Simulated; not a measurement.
**ZrPbO3 (Pm-3m): a soft mode frozen in**

Wanted: the energy along a soft mode of ZrPbO3 (Pm-3m) and the structure at the end.

Program: an electronic-structure code. Level of theory: DFT PBEsol, scalar-relativistic, plane waves, PAW; PAW set soft_1. Results are calculated unless marked as measured.

### 1. The structure

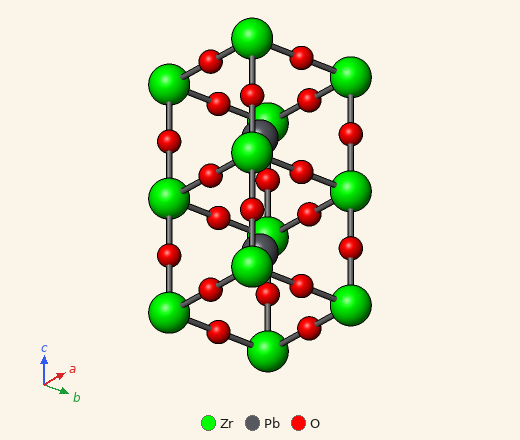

The starting structure, seen from a free direction (zirconium green, lead dark grey, oxygen red). 1×1×2 cells are drawn. Some periodic images of atoms are drawn too.

### 2. The dispersion

The cell comes from relaxations at this level that are not shown. Stability and thermal properties need the whole zone. Linear response on a 2×2×2 q mesh gives force constants as far as a supercell of that size would, and the tensors from the zone-centre run are typed in so that the long-range dipole term is interpolated apart.

File input.yaml:

```yaml
crystal:
  lattice:
    - [4.1411716751, 0.0, 0.0]
    - [0.0, 4.1411716751, 0.0]
    - [0.0, 0.0, 4.1411716751]
  atoms:
    - { symbol: Zr, position: [0.0, 0.0, 0.0] }
    - { symbol: Pb, position: [0.5, 0.5, 0.5] }
    - { symbol: O, position: [0.5, 0.0, 0.0] }
    - { symbol: O, position: [0.0, 0.0, 0.5] }
    - { symbol: O, position: [0.0, 0.5, 0.0] }
kpoints:
  mp_grid: { grid: [12, 12, 12] }
hamiltonian:
  xc: pbesol
  pseudopotentials: { kind: paw, paw: { folder: soft_1 }, xc_functional: pbe }
scf:
  occupations: { method: fixed }
output:
  eigenvalues: true
phonons:
  method: dfpt
  qmesh: [2, 2, 2]
  temperatures: { t_max: 1000, t_step: 50 }
  qpath:
    path:
      - [[0.0, 0.0, 0.0], [0.0, 0.5, 0.0], [0.5, 0.5, 0.0], [0.0, 0.0, 0.0], [0.5, 0.5, 0.5], [0.0, 0.5, 0.0]]
      - [[0.5, 0.5, 0.5], [0.5, 0.5, 0.0]]
    npoints: 10
  non_analytic_term:
    high_frequency_dielectric_tensor: [[6.951, 0.0, 0.0], [0.0, 6.951, 0.0], [0.0, 0.0, 6.951]]
    born_effective_charges:
      - { species: Zr, tensor: [[5.9281, 0.0, 0.0], [0.0, 5.9281, 0.0], [0.0, 0.0, 5.9281]] }
      - { species: Pb, tensor: [[3.9135, 0.0, 0.0], [0.0, 3.9135, 0.0], [0.0, 0.0, 3.9135]] }
      - { species: O, tensor: [[-4.9007, 0.0, 0.0], [0.0, -2.4705, 0.0], [0.0, 0.0, -2.4705]] }
      - { species: O, tensor: [[-2.4705, 0.0, 0.0], [0.0, -2.4705, 0.0], [0.0, 0.0, -4.9007]] }
      - { species: O, tensor: [[-2.4705, 0.0, 0.0], [0.0, -4.9007, 0.0], [0.0, 0.0, -2.4705]] }
    source: "zone-centre run at this cell"
```

On the command line:

```console
$ dft run input.yaml --threads 4 --pin off --max-ram 10240MiB --backend cpu --events-out ev --progress --plain --runs-dir out
```

Numbers of over 12 decimals in the logs are rounded to 6 here.

The program printed:

```text
Engine: dft, x86_64-unknown-linux-gnu
Pseudopotentials: kind: paw
Pseudopotential: Zr, paw, valence charge 12, recommended cutoff 420 eV (normal), soft_1/Zr.paw
Pseudopotential: Pb, paw, valence charge 14, recommended cutoff 420 eV (normal), soft_1/Pb.paw
Pseudopotential: O, paw, valence charge 6, recommended cutoff 420 eV (normal), soft_1/O.paw
Functional definition: PBEsol
  exchange = pbesol_x
  correlation = pbesol_c
Crystal: 5 atoms, lattice volume = 71.018 Å³
Basis set: ecut = 420 eV, 1357 PW (Γ), exchange–correlation on 60×60×60 points (8 copies of the dense FFT grid, shifted against one another)
Bands: 27, of which v1, the nominal top of the filled ones, is band 22 counted from 1 (21 counted from 0)
Symmetry: 48 space group operations
k-points: 84 of 1728
Non-local potential: Zr, projectors of the file, l = 0: 3, l = 1: 2, l = 2: 2, l = 3: 1
Non-local potential: Pb, projectors of the file, l = 0: 2, l = 1: 2, l = 2: 2, l = 3: 1
Non-local potential: O, projectors of the file, l = 0: 2, l = 1: 2, l = 2: 1
PAW form: soft (Blöchl's): semilocal exchange-correlation on the pseudo side does not see the compensation charge
PAW frozen core: Zr, regenerated for the run's functional, and the local potential with it (the file was generated under x = pbe(κ = 0.804, μ = 0.219515), c = pbe(β = 0.066725))
PAW frozen core: Pb, regenerated for the run's functional, and the local potential with it (the file was generated under x = pbe(κ = 0.804, μ = 0.219515), c = pbe(β = 0.066725))
PAW frozen core: O, regenerated for the run's functional, and the local potential with it (the file was generated under x = pbe(κ = 0.804, μ = 0.219515), c = pbe(β = 0.066725))
PAW one-centre angular grid: Zr, 590 points (default); XC on 64 Gauss nodes
PAW one-centre angular grid: Pb, 590 points (default); XC on 64 Gauss nodes
PAW one-centre angular grid: O, 110 points (default); XC on 64 Gauss nodes
Initial density: superposition of atomic densities (chi_scale 0.1, normalization cell, long waves kept (reshape's long-wave potential 0.00 eV rms))
Initial wavefunctions: pseudopotential atomic-orbital guess
Functional: x = pbesol(κ = 0.804, μ = 0.123457), c = pbesol(β = 0.046)
SCF iter   1: F=—  HF=-17574.414844 eV  |F-HF|=—  |Δ(HF+E_count)|=         —  Δρ=5.49e-2  dr2=3.89e0  ethr=3.10e-3  ⟨swp⟩=4.5  Hψ=8843  notcnv=0  defer=203
preconditioner: auto → Resta (q_TF=auto, 2.519 Å⁻¹)  ε∞=4.4  [insulator: Δε(μ)=2.444 eV  Ē_g=15.576 eV  n_scr=18 (ndim 8)  ℏωp=28.6 eV  f_vac=0.000  ε∞_Penn≈4.4]
SCF iter   2: F=—  HF=-17573.480644 eV  |F-HF|=—  |Δ(HF+E_count)|=   9.34e-1  Δρ=3.20e-2  dr2=1.16e0  ethr=3.10e-3  ⟨swp⟩=3.0  Hψ=4370  notcnv=0  defer=177
SCF iter   3: F=—  HF=-17573.110911 eV  |F-HF|=—  |Δ(HF+E_count)|=   3.70e-1  Δρ=1.49e-2  dr2=1.75e-1  ethr=2.64e-3  ⟨swp⟩=3.1  Hψ=4318  notcnv=0  defer=201
SCF iter   4: F=—  HF=-17573.072244 eV  |F-HF|=—  |Δ(HF+E_count)|=   3.87e-2  Δρ=4.63e-3  dr2=9.03e-3  ethr=3.98e-4  ⟨swp⟩=2.8  Hψ=3848  notcnv=0  defer=238
SCF iter   5: F=—  HF=-17573.071594 eV  |F-HF|=—  |Δ(HF+E_count)|=   6.50e-4  Δρ=7.38e-4  dr2=4.02e-4  ethr=2.05e-5  ⟨swp⟩=2.0  Hψ=3461  notcnv=0  defer=242
SCF iter   6: F=—  HF=-17573.071724 eV  |F-HF|=—  |Δ(HF+E_count)|=   1.30e-4  Δρ=1.70e-4  dr2=2.00e-5  ethr=9.13e-7  ⟨swp⟩=3.3  Hψ=4265  notcnv=0  defer=241
SCF iter   7: F=—  HF=-17573.071724 eV  |F-HF|=—  |Δ(HF+E_count)|=   5.31e-7  Δρ=4.23e-5  dr2=1.39e-6  ethr=4.55e-8  ⟨swp⟩=2.1  Hψ=3192  notcnv=0  defer=198
SCF iter   8: F=—  HF=-17573.071725 eV  |F-HF|=—  |Δ(HF+E_count)|=   5.58e-7  Δρ=5.54e-6  dr2=2.37e-8  ethr=3.16e-9  ⟨swp⟩=2.0  Hψ=2985  notcnv=0  defer=95
SCF iter   9: F=—  HF=-17573.071725 eV  |F-HF|=—  |Δ(HF+E_count)|=   1.40e-8  Δρ=1.33e-6  dr2=1.30e-9  ethr=5.40e-11  ⟨swp⟩=2.0  Hψ=3454  notcnv=0  defer=95
SCF iter  10: F=—  HF=-17573.071725 eV  |F-HF|=—  |Δ(HF+E_count)|=  4.62e-10  Δρ=1.49e-7  dr2=1.23e-11  ethr=2.95e-12  ⟨swp⟩=2.0  Hψ=3271  notcnv=0  defer=95
SCF iter  11: F=-17573.071725 eV  HF=-17573.071725 eV  |F-HF|=3.64e-12  |Δ(HF+E_count)|=  3.64e-12  Δρ=2.19e-8  dr2=2.04e-13  ethr=1.00e-12  ⟨swp⟩=11.3  Hψ=12683  notcnv=0
SCF 1 converged in 11 iterations: F = -17573.071725 eV  dr2 = 2.04e-13
  greatest PAW one-centre occupation: 0.997 electrons in one spin orbital (limit 2), on the Zr atom at site 0 (counted from 0), in its partial waves of l = 0
NSCF: frozen V_eff on 84 k-points
NSCF: frozen V_eff on 343 k-points
DFPT response loops at q = (0, 0, 0) (fractional): preconditioner auto → none (the input reference at scf.mixing.eps_inf says where Resta's filter doesn't serve); β = 0.50; Broyden in place of MSR1
NSCF: frozen V_eff on 686 k-points
DFPT response loops at q = (0, 0, -0.5) (fractional): preconditioner auto → Resta (q_TF=auto, 2.519 Å⁻¹)  ε∞=5.1 (no band partly filled); β = 1.00, the filter's whole step (`scf.mixing.beta` (0.50) is not read by the response loops at its default; to damp them type it under 1.00, their step now; it binds the ground state too); Broyden in place of MSR1
NSCF: frozen V_eff on 686 k-points
DFPT response loops at q = (0, -0.5, -0.5) (fractional): mixed as the last ones told, above
NSCF: frozen V_eff on 686 k-points
DFPT response loops at q = (-0.5, -0.5, -0.5) (fractional): mixed as the last ones told, above
SCF converged after 11 iterations
Free energy (F): -17573.071725 eV
Harris-Foulkes:  -17573.071725 eV  (|F-HF|=3.64e-12)
Internal energy: -17573.071725 eV  (E = F + TS)
E sigma→0 (E₀):  -17573.071725 eV
Fermi energy:    9.664449 eV
--- Per-component energies (eV) ---
  E_band       = -118.135899
  E_kinetic    = 1111.892363
  E_local      = -2420.942356  (includes V_loc(G=0)·N_el)
  E_nonlocal   = 538.296084
  E_hartree    = 867.577636
  E_xc         = -572.603390
  E_vxc        = -595.719683  (∫ρ·V_xc dr)
  E_paw        = -13617.971639  (= ΣΔE_a)
  E_vpaw       = -486.819897  (= ΣTr[D̂ρ^β])
  E_aug_tail   = 0.002322  (compensation charges beyond the density's cutoff)
  E_ewald      = -3479.656500
  E_core_change = 0.333755  (= ΣΔE_core)
  E_smearing   = -0.000000  (= −TS)
  E_closure    = 0.000000  (closes the sum)
  Σ components = -17573.071725   (vs F -17573.071725, Δ=0.00e0)
--- Band table (eV; the first three rows and the last of 84) ---
  k-point 0: bands = [... 18 lower, 8.6310, 9.2824, 9.2824, 9.2824, 13.3653, 13.3653, 13.3653, 16.1530, ... 1 higher]
  k-point 1: bands = [... 18 lower, 8.6135, 9.0758, 9.2666, 9.2666, 13.3683, 13.5108, 13.5108, 15.7170, ... 1 higher]
  k-point 2: bands = [... 18 lower, 8.5662, 8.6737, 9.2409, 9.2409, 13.3765, 13.8863, 13.8863, 14.8371, ... 1 higher]
  k-point 83: bands = [... 18 lower, 6.1206, 9.6389, 9.6389, 9.6389, 15.3543, 15.3543, 15.3543, 16.9514, ... 1 higher]
--- Phonons (Γ-DFPT): 4 representative perturbations + reference (Σ response iterations 13) ---
  ASR residual: 6.259e-5 → 0.000e0 eV/Å²; symmetrization residual: 2.678e-6 eV/Å²
  ASR residual per site (eV/Å²): 6.26e-5 3.39e-6 1.73e-5 1.73e-5 1.73e-5
  Γ frequencies (cm⁻¹): -134.27 -134.27 -134.27 0.00 0.00 0.00 70.44 70.44 70.44 153.95 153.95 153.95 548.86 548.86 548.86
--- Phonons (arbitrary-q DFPT): 4 irreducible q on the 2×2×2 mesh ---
  q = [0.0000, 0.0000, 0.0000] (star 1, of the zone-centre solve; hermiticity 3.43e-7, symmetrization 6.55e-13): -134.27 -134.27 -134.27 -0.00 0.00 0.00 70.44 70.44 70.44 153.95 153.95 153.95 548.86 548.86 548.86
  q = [0.0000, 0.0000, -0.5000] (star 3, 9 solved perturbations in 2646 linear systems a pass and spin channel, the states on 343 of 1728 k-point pairs; hermiticity 1.20e-7, symmetrization 1.00e-13): -54.79 -54.79 53.57 53.57 90.46 129.57 139.43 139.43 194.84 194.84 206.16 379.12 543.62 543.62 748.29
  q = [0.0000, -0.5000, -0.5000] (star 3, 9 solved perturbations in 2646 linear systems a pass and spin channel, the states on 343 of 1728 k-point pairs; hermiticity 1.57e-7, symmetrization 1.38e-13): -176.79 -89.61 -89.61 -15.84 117.08 142.43 142.43 212.01 212.01 308.38 308.38 352.23 537.11 601.76 803.51
  q = [-0.5000, -0.5000, -0.5000] (star 1, 4 solved perturbations in 931 linear systems a pass and spin channel, the states on 343 of 1728 k-point pairs; hermiticity 1.86e-7, symmetrization 3.16e-13): -182.41 -182.41 -182.41 -52.06 -52.06 -52.06 294.96 294.96 294.96 297.36 297.36 297.36 591.63 591.63 833.95
  sum rule: each row above includes the acoustic sum rule's correction from the zone centre's row sums; it moved no ω² by more than (0.54 cm⁻¹)²
  mesh force constants: q→R imaginary residual 1.23e-17; ASR residual 6.259e-5 → 0.000e0 eV/Å²; symmetrization residual 1.243e-14 eV/Å²
  interpolated dispersion: 63 rows × 15 modes
  density of states and harmonic sums: on the 16×16×16 q-mesh, interpolated from the force constants of a 2×2×2 supercell (with the dipole–dipole term of supplied tensors)
  largest difference from the sums on the solved wave vectors: F 1.68e-2 eV, S 2.55e-5 and C_V 6.26e-6 eV/K
  zero-point energy: 0.215758 eV/cell   skipped modes (ω ≤ 0): 616, of them read as no rigid motion or as one in doubt: 613 (3.728e0 modes/cell left out, lowest -182.41 cm⁻¹)   left out of the sums: 2.49e-1 of the cell's modes: C_V's classical limit lies that fraction below 3 k_B per atom; for a crystal, a wire or a layer, F and S can be off by more, and a phonons.interpolated_qmesh denser along its periods is the remedy for the sampling
```

Elapsed: 5.5 min, on 4 threads of Intel Xeon Platinum 8259CL at 2.50GHz (Skylake/Cascade Lake), shared host; peak memory 1.8 GiB.

The column dr2 measures how far the density is from self-consistency, as an energy; F and HF (Harris–Foulkes) agree once it is small.

This step gave:

```yaml
gap_on_the_k_mesh: 2.340 eV
volume_per_atom: 14.20 Å³
sum_rule_residual_before_enforcement: 6.26e-5 eV/Å²
lowest_frequency_on_the_path: -182.4 cm⁻¹
point_group: m-3m
highest_frequency_on_the_path_or_at_a_solved_wavevector: 834 cm⁻¹
highest_optical_mode_at_the_zone_centre_no_lo_to_term: 548.9 cm⁻¹
lowest_optical_zone_centre_mode: -134.3 cm⁻¹
lowest_mode_on_the_q_mesh_acoustic_modes_at_gamma_apart: -182.4 cm⁻¹
```

Frequencies (cm⁻¹) solved at each irreducible wavevector; negative means imaginary. Frequencies by wavevector, by row:

```
q in reciprocal lattice units  star  mode 1  mode 2  mode 3  mode 4  mode 13  mode 14  mode 15
                        0 0 0     1  -134.3  -134.3  -134.3       0    548.9    548.9    548.9
                     0 0 -0.5     3   -54.8   -54.8    53.6    53.6    543.6    543.6    748.3
                  0 -0.5 -0.5     3  -176.8   -89.6   -89.6   -15.8    537.1    601.8    803.5
               -0.5 -0.5 -0.5     1  -182.4  -182.4  -182.4   -52.1    591.6    591.6      834
```

Interpolated from a 2×2×2 q mesh, rough between the solved points, with the LO-TO term (at Γ the limit along the path; where Γ stands inside the path, tables give the limit on arrival). Phonon branches along the path, in cm⁻¹:

```
    point  branch 1  branch 2  branch 3  branch 4  branch 12  branch 13  branch 14  branch 15
        Γ      -134      -134         0         0        323        549        549        684
        X       -55       -55        54        54        379        544        544        748
        M      -177       -90       -90       -16        352        537        602        804
        Γ      -134      -134         0         0        323        549        549        684
        R      -182      -182      -182       -52        297        592        592        834
        X       -55       -55        54        54        379        544        544        748
jump to R      -182      -182      -182       -52        297        592        592        834
        M      -177       -90       -90       -16        352        537        602        804
```

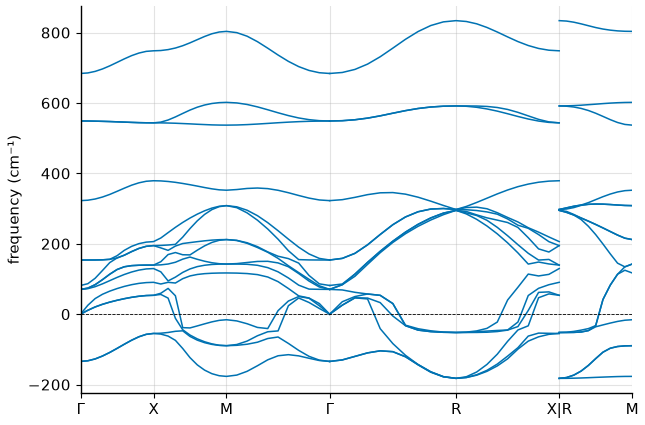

Phonon branches along the path.

Symmetry leaves 4 wavevectors to solve. The lowest mode among them, the acoustic zeros apart, lies at q = (-0.5, -0.5, -0.5) and is imaginary, 182.4i cm⁻¹, so the energy falls along it.

### 3. The mode frozen in, largest atomic shift 0 Å

The mode followed lies at q = (-0.5, -0.5, -0.5) with frequency 182.4i cm⁻¹ and is 3-fold degenerate, the softest among the wavevectors solved. At small amplitude the distorted cell has space group no. 74 by a symmetry search on the positions. The undistorted cell that holds it gives the zero of energy on the same k mesh.

System of this step: ZrPbO3. Symmetry: Pm-3m, No. 221, cubic system. The conventional cell has a = 4.141 Å, b = 4.141 Å, c = 4.141 Å, α = 90.00°, β = 90.00°, γ = 90.00°. Nearest to Zr lie 6 O at 2.07 Å. Pb has 12 O at 2.93 Å nearest. O has 2 Zr at 2.07 Å nearest. Farther neighbours and most contacts between anions are not listed.

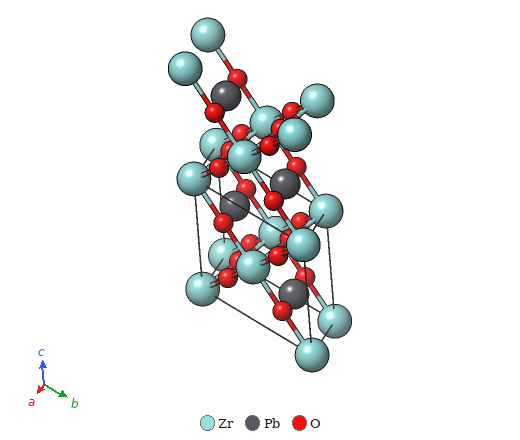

The cell of this step (zirconium light teal, lead dark grey, oxygen red). 1×1×2 cells are drawn. Some periodic images of atoms are drawn too.

File input.yaml:

```yaml
crystal:
  lattice:
    - [4.1411716751, 4.1411716751, 0.0]
    - [4.1411716751, 0.0, 4.1411716751]
    - [4.1411716751, 0.0, -4.1411716751]
  atoms:
    - { symbol: Zr, position: [0.0, 0.0, 0.0] }
    - { symbol: Zr, position: [0.0, 0.5, 0.5] }
    - { symbol: Pb, position: [0.5, 0.25, 0.75] }
    - { symbol: Pb, position: [0.5, 0.75, 0.25] }
    - { symbol: O, position: [0.0, 0.25, 0.25] }
    - { symbol: O, position: [0.0, 0.75, 0.75] }
    - { symbol: O, position: [0.0, 0.25, 0.75] }
    - { symbol: O, position: [0.0, 0.75, 0.25] }
    - { symbol: O, position: [0.5, 0.75, 0.75] }
    - { symbol: O, position: [0.5, 0.25, 0.25] }
kpoints:
  mp_grid: { grid: [8, 8, 8] }
hamiltonian:
  xc: pbesol
  pseudopotentials: { kind: paw, paw: { folder: soft_1 }, xc_functional: pbe }
scf:
  occupations: { method: gaussian, width: 0.02 }
output:
  forces: true
  stress: true
  eigenvalues: true
```

The program printed:

```text
[...]
Crystal: 10 atoms, lattice volume = 142.036 Å³
Basis set: ecut = 420 eV, 2733 PW (Γ), exchange–correlation on 80×80×80 points (8 copies of the dense FFT grid, shifted against one another)
Bands: 54, of which v1, the nominal top of the filled ones, is band 44 counted from 1 (43 counted from 0)
Symmetry: 96 space group operations
[...]
k-points: 29 of 512
[...]
k-point 0: bands = [... 40 lower, 9.2824, 9.6390, 9.6390, 9.6390, 13.3653, 13.3653, 13.3653, 15.3542, ... 4 higher]
  k-point 1: bands = [... 40 lower, 9.1807, 9.5778, 9.5778, 9.5961, 13.5031, 13.5414, 13.5414, 14.8985, ... 4 higher]
  k-point 2: bands = [... 40 lower, 8.9314, 9.4025, 9.4025, 9.4762, 13.7335, 13.9397, 13.9982, 13.9982, ... 4 higher]
  k-point 28: bands = [... 40 lower, 9.0142, 9.0142, 9.2537, 9.2537, 13.1173, 13.1173, 14.4403, 14.4403, ... 4 higher]
[key lines of the parts left out:]
SCF converged after 7 iterations
Free energy (F): -35146.143300 eV
Fermi energy:    10.834215 eV
P = ⅓ Tr σ = -0.0046 GPa (-0.046 kbar)
```

The job ended after 3.7 s (4 threads; peak memory 0.64 GiB).

Numbers from this step:

| Property | Result |
| --- | --- |
| pressure | -0.004601 GPa |
| gap on the k-mesh | 2.339 eV |
| energy from the undistorted cell | 0 meV/atom |

At this level the gap is 2.34 eV on the k-mesh of the self-consistent run, which can miss the band edges.

### 4. The mode frozen in, largest atomic shift 0.45 Å

The atoms are moved along the unstable eigenvector, the largest shift by 0.45 Å, with the cell fixed.

input.yaml, the sections that differ from step 3:

```yaml
crystal:
  lattice:
    - [4.1411716751, 4.1411716751, 0.0]
    - [4.1411716751, 0.0, 4.1411716751]
    - [4.1411716751, 0.0, -4.1411716751]
  atoms:
    - { symbol: Zr, position: [0.0, 0.0, 0.0] }
    - { symbol: Zr, position: [0.0, 0.5, 0.5] }
    - { symbol: Pb, position: [0.5, 0.25, 0.75] }
    - { symbol: Pb, position: [0.5, 0.75, 0.25] }
    - { symbol: O, position: [0.0, 0.2115811567, 0.2884188433] }
    - { symbol: O, position: [0.0, 0.7884188433, 0.7115811567] }
    - { symbol: O, position: [-0.0768376866, 0.3268376866, 0.8268376866] }
    - { symbol: O, position: [0.0768376866, 0.6731623134, 0.1731623134] }
    - { symbol: O, position: [0.5, 0.7884188433, 0.7115811567] }
    - { symbol: O, position: [0.5, 0.2115811567, 0.2884188433] }
# kpoints, hamiltonian, scf, output: as in step 3
```

The program printed:

```text
[...]
Crystal: 10 atoms, lattice volume = 142.036 Å³
Basis set: ecut = 420 eV, 2733 PW (Γ), exchange–correlation on 80×80×80 points (8 copies of the dense FFT grid, shifted against one another)
Bands: 54, of which v1, the nominal top of the filled ones, is band 44 counted from 1 (43 counted from 0)
Symmetry: 8 space group operations
[...]
k-points: 95 of 512
[...]
k-point 0: bands = [... 40 lower, 9.1707, 9.2934, 9.4007, 9.4051, 13.1832, 13.2975, 13.3277, 15.5491, ... 4 higher]
  k-point 1: bands = [... 40 lower, 9.0754, 9.2853, 9.3757, 9.5366, 13.3164, 13.4339, 13.4619, 15.2777, ... 4 higher]
  k-point 2: bands = [... 40 lower, 8.9013, 9.2205, 9.2747, 9.5935, 13.5998, 13.7169, 13.8167, 14.5833, ... 4 higher]
  k-point 94: bands = [... 40 lower, 8.8189, 8.8189, 9.4471, 9.4471, 13.6772, 13.6772, 13.9497, 13.9497, ... 4 higher]
[key lines of the parts left out:]
SCF converged after 8 iterations
Free energy (F): -35146.528619 eV
Fermi energy:    11.041701 eV
P = ⅓ Tr σ = -2.6141 GPa (-26.141 kbar)
```

Elapsed: 11 s, on 4 threads; peak memory 0.89 GiB; 43 s of CPU time.

Numbers from this step:

```
pressure                         : -2.614 GPa
gap on the k-mesh                : 2.139 eV
energy from the undistorted cell : -38.53 meV/atom
```

The energy, extrapolated to zero smearing, is -38.53 meV/atom against the undistorted cell.

The run ends at a pressure of -2.61 GPa, with forces up to 0.29 eV/Å.

(Continued in part 2 of 2.)

[Logs are printed without paths, hosts, clocks, repeated set-up lines and the standing remarks that a program may print on its own settings, such as how far it seeks lower states.]

[Hosts, paths, dates, database ids (printed as entryN), source tags and the programs' standing remarks are cut or masked in the printed files.]
